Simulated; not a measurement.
# C, C2 sheet, C4 slab and more: relaxing cell and atoms, single point and relaxing the atoms, part 2 of 2

The task, for C, C2 sheet, C4 slab and more: 6 runs in a chain (relaxing cell and atoms, single point and relaxing the atoms).

DFT PBE+D4, scalar-relativistic, plane waves, PAW.

### 6 Relaxing the atoms

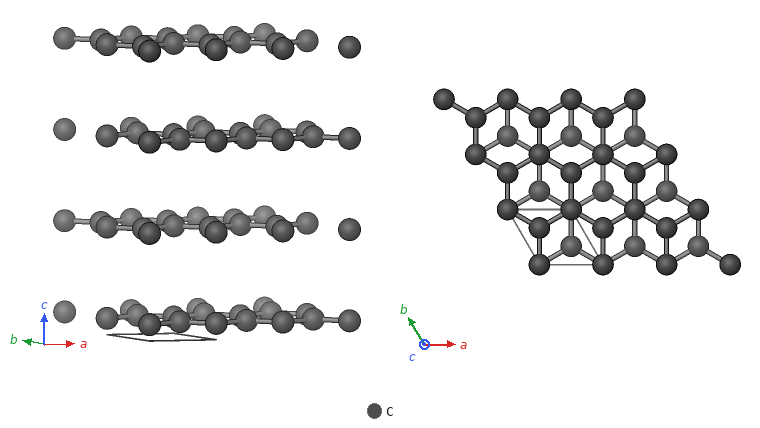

The structure of this step (carbon dark grey).

Contents of input.yaml:

```yaml
crystal:
  lattice:
    - [2.46, 0.0, 0.0]
    - [-1.23, 2.1304224933, 0.0]
    - [0.0, 0.0, 28.05]
  atoms:
    - { symbol: C, position: [0.0, 0.0, 0.679144385] }
    - { symbol: C, position: [0.3333333333, 0.6666666667, 0.679144385] }
    - { symbol: C, position: [0.0, 0.0, 0.559714795] }
    - { symbol: C, position: [0.6666666667, 0.3333333333, 0.559714795] }
    - { symbol: C, position: [0.0, 0.0, 0.440285205] }
    - { symbol: C, position: [0.3333333333, 0.6666666667, 0.440285205] }
    - { symbol: C, position: [0.0, 0.0, 0.320855615] }
    - { symbol: C, position: [0.6666666667, 0.3333333333, 0.320855615] }
scf:
  occupations: { method: gaussian, width: 0.05 }
output:
  forces: true
hamiltonian:
  xc: pbe
  dispersion: d4
kpoints:
  mp_grid: { grid: [12, 12, 1] }
relax:
  f_tol: 0.003
  max_steps: 40
```

The run is started by

```console
dft run input.yaml --threads 8 --pin off --max-ram 14336MiB --backend cpu --events-out ev --progress --plain --runs-dir out
```

Log, cut to the lines that bear on the results:

```text
Warning: RAYON_NUM_THREADS=8 ignored (pool sized by the plan → 8); use --threads N
[...]
Pseudopotentials: kind: paw
Pseudopotential: C, paw, valence charge 4, recommended cutoff 420 eV (normal), C.paw
Functional definition: PBE
[...]
Crystal: 8 atoms, lattice volume = 147.006 Å³
Basis set: ecut = 420 eV, 2763 PW (Γ), exchange–correlation on 36×36×384 points (8 copies of the dense FFT grid, shifted against one another)
Bands: 24, of which v1, the nominal top of the filled ones, is band 16 counted from 1 (15 counted from 0)
Symmetry: 12 space group operations
Space group: P-3m1 (ITA 164), of the structure as read, at distance tolerance 5.3e-5 Å
k-points: 19 of 144
[...]
SCF iter   1: F=—  HF=-2008.706580 eV  |F-HF|=—  |Δ(HF+E_count)|=         —  Δρ=2.16e-3  dr2=1.05e-2  ethr=1.77e-3  ⟨swp⟩=8.8  Hψ=2742  notcnv=0
[...]
  atom   6  C     -0.00000000     0.00000000     0.00155352
  atom   7  C      0.00000000     0.00000000     0.00182641
  atom   8  C      0.00000000    -0.00000000    -0.00250630
[...]
--- Relaxed structure (4 steps of the walk, 3 accepted, 0 SCFs on fresh bases) ---
  F+E_penalty+E_count = -2008.70840642 eV   max|allowed force component| = 2.506e-3 eV/Å
  atoms:
    - { symbol: C, position: [-1.2336803700710039e-18, 3.164046017416291e-33, 0.6776825918407339] }
    - { symbol: C, position: [0.3333333333333333, 0.6666666666666667, 0.677706197083695] }
    - { symbol: C, position: [-2.561665890382302e-19, -1.6573574376942477e-33, 0.5594112621104662] }
    - { symbol: C, position: [0.6666666666666667, 0.3333333333333333, 0.5594016792426426] }
    - { symbol: C, position: [2.5616658903822603e-19, -4.52006573916613e-34, 0.4405887378895336] }
    - { symbol: C, position: [0.3333333333333333, 0.6666666666666667, 0.4405983207573572] }
    - { symbol: C, position: [1.2336803700710071e-18, 2.712039443499675e-34, 0.32231740815926585] }
    - { symbol: C, position: [0.6666666666666667, 0.3333333333333333, 0.32229380291630483] }
```

Wall time 14 s (8 threads of Intel Xeon at 2.50GHz (Skylake/Cascade Lake), shared host); peak memory 0.56 GiB.

Step by step:

```
step  energy from step 1 (eV/cell)  largest force component (eV/Å)
   1                        0.0000                          0.0176
   2                        0.0010                          0.0217
   3                       -0.0003                          0.0071
   4                       -0.0004                          0.0025
```

Step 1 is the start. Step 2 was tried and not accepted.

### 7 Relaxing the atoms

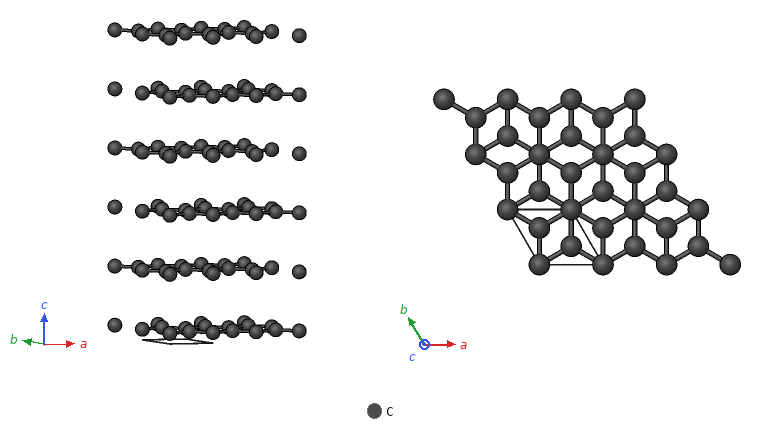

The structure of this step (carbon dark grey).

Contents of input.yaml:

```yaml
crystal:
  lattice:
    - [2.46, 0.0, 0.0]
    - [-1.23, 2.1304224933, 0.0]
    - [0.0, 0.0, 34.75]
  atoms:
    - { symbol: C, position: [0.0, 0.0, 0.7410071942] }
    - { symbol: C, position: [0.3333333333, 0.6666666667, 0.7410071942] }
    - { symbol: C, position: [0.0, 0.0, 0.6446043165] }
    - { symbol: C, position: [0.6666666667, 0.3333333333, 0.6446043165] }
    - { symbol: C, position: [0.0, 0.0, 0.5482014388] }
    - { symbol: C, position: [0.3333333333, 0.6666666667, 0.5482014388] }
    - { symbol: C, position: [0.0, 0.0, 0.4517985612] }
    - { symbol: C, position: [0.6666666667, 0.3333333333, 0.4517985612] }
    - { symbol: C, position: [0.0, 0.0, 0.3553956835] }
    - { symbol: C, position: [0.3333333333, 0.6666666667, 0.3553956835] }
    - { symbol: C, position: [0.0, 0.0, 0.2589928058] }
    - { symbol: C, position: [0.6666666667, 0.3333333333, 0.2589928058] }
scf:
  occupations: { method: gaussian, width: 0.05 }
output:
  forces: true
hamiltonian:
  xc: pbe
  dispersion: d4
kpoints:
  mp_grid: { grid: [12, 12, 1] }
relax:
  f_tol: 0.003
  max_steps: 40
```

The run is started by

```console
dft run input.yaml --threads 8 --pin off --max-ram 14336MiB --backend cpu --events-out ev --progress --plain --runs-dir out
```

Log, cut to the lines that bear on the results:

```text
Warning: RAYON_NUM_THREADS=8 ignored (pool sized by the plan → 8); use --threads N
[...]
[... 3 set-up lines as earlier in the session ...]
[...]
Crystal: 12 atoms, lattice volume = 182.119 Å³
Basis set: ecut = 420 eV, 3435 PW (Γ), exchange–correlation on 36×36×480 points (8 copies of the dense FFT grid, shifted against one another)
Bands: 36, of which v1, the nominal top of the filled ones, is band 24 counted from 1 (23 counted from 0)
[... 1 set-up line as earlier in the session ...]
Space group: P-3m1 (ITA 164), of the structure as read, at distance tolerance 5.7e-5 Å
k-points: 19 of 144
[...]
SCF iter   1: F=—  HF=-3013.117097 eV  |F-HF|=—  |Δ(HF+E_count)|=         —  Δρ=2.25e-3  dr2=1.38e-2  ethr=1.77e-3  ⟨swp⟩=14.2  Hψ=4845  notcnv=0  defer=12
[...]
    - { symbol: C, position: [0.3333333333333332, 0.6666666666666665, 0.7390757485519107] }
    - { symbol: C, position: [-6.141157608729557e-33, 2.4709692707441487e-33, 0.6434861318881109] }
    - { symbol: C, position: [0.6666666666666667, 0.3333333333333332, 0.6434767672350304] }
    - { symbol: C, position: [-2.3382778639904476e-33, -6.207556948454818e-33, 0.54765321808848] }
    - { symbol: C, position: [0.3333333333333332, 0.6666666666666665, 0.547661264001392] }
    - { symbol: C, position: [2.6769092654473147e-33, 6.328092034832581e-33, 0.45234678191151984] }
    - { symbol: C, position: [0.6666666666666667, 0.3333333333333332, 0.4523387359986079] }
    - { symbol: C, position: [6.382897173022811e-33, -3.7968552208995484e-33, 0.356513868111889] }
    - { symbol: C, position: [0.3333333333333332, 0.6666666666666665, 0.3565232327649694] }
    - { symbol: C, position: [-7.038524901335581e-33, 7.774513071365741e-33, 0.26095035166277764] }
    - { symbol: C, position: [0.6666666666666667, 0.3333333333333332, 0.260924251448089] }
```

It took 27 s on 8 threads of Intel Xeon at 2.50GHz (Skylake/Cascade Lake), shared host; peak memory 0.71 GiB.

The steps of the relaxation:

```
step  E - E(step 1) (eV/cell)  largest force component (eV/Å)
   1                   0.0000                          0.0172
   2                   0.0012                          0.0204
   3                  -0.0004                          0.0068
   4                  -0.0004                          0.0115
   5                  -0.0006                          0.0034
   6                  -0.0007                          0.0025
```

Step 1 is the start. Steps 2, 4 were tried and not accepted.

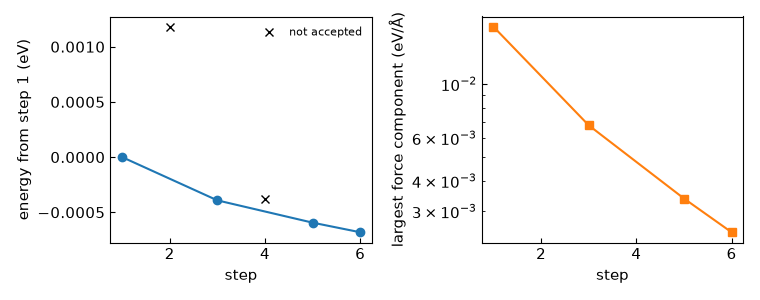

Energy and largest force along the relaxation.

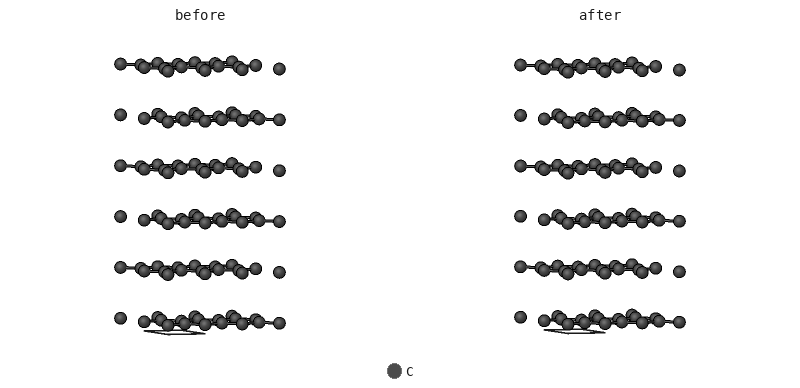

The structure before (left) and after (right) the relaxation, drawn at the same scale. The change is too small to see at this scale.

### 8 The runs side by side

What follows sums up all 2 parts.

| step | system | k mesh | energy (eV) | gap on the mesh (eV) | time |
| --- | --- | --- | --- | --- | --- |
| 2 | C | 12×12×4 | -1004.410 | 0.00 | 12 s |
| 3 | C2 sheet | 12×12×1 | -502.093 | n/a | 3.1 s |
| 4 | C4 slab | 12×12×1 | -1004.298 | n/a | 10 s |
| 5 | C6 slab | 12×12×1 | -1506.501 | n/a | 9.8 s |
| 6 | C8 slab | 12×12×1 | -2008.708 | n/a | 14 s |
| 7 | C12 slab | 12×12×1 | -3013.118 | n/a | 27 s |

Totals of different systems or levels have different zeros; only balanced differences at one level mean anything.

```
            quantity                                                                       value
relaxed cell, step 2  a = 2.460 Å, b = 2.460 Å, c = 6.651 Å, α = 90.00°, β = 90.00°, γ = 120.00°
```

What this shows: Measured lattice constant a of C: 2.464 Å (quoted in “The phonon dispersion of graphite by inelastic x-ray scattering”, 2007, arxiv:0705.2418). This calculation gives 2.460 Å (-0.2 %). 2 values of this kind are on record in papers (2.463 to 2.464 Å); this one was drawn at random among those near their median. Measured lattice constant c of C: 6.712 Å (“The phonon dispersion of graphite by inelastic x-ray scattering”, 2007, arxiv:0705.2418). This calculation gives 6.651 Å (-0.9 %). 2 values of this kind are on record in papers (6.711 to 6.712 Å); this one was drawn at random among those near their median. That is the cell relaxed with PBE+D4, without thermal expansion or zero-point motion.
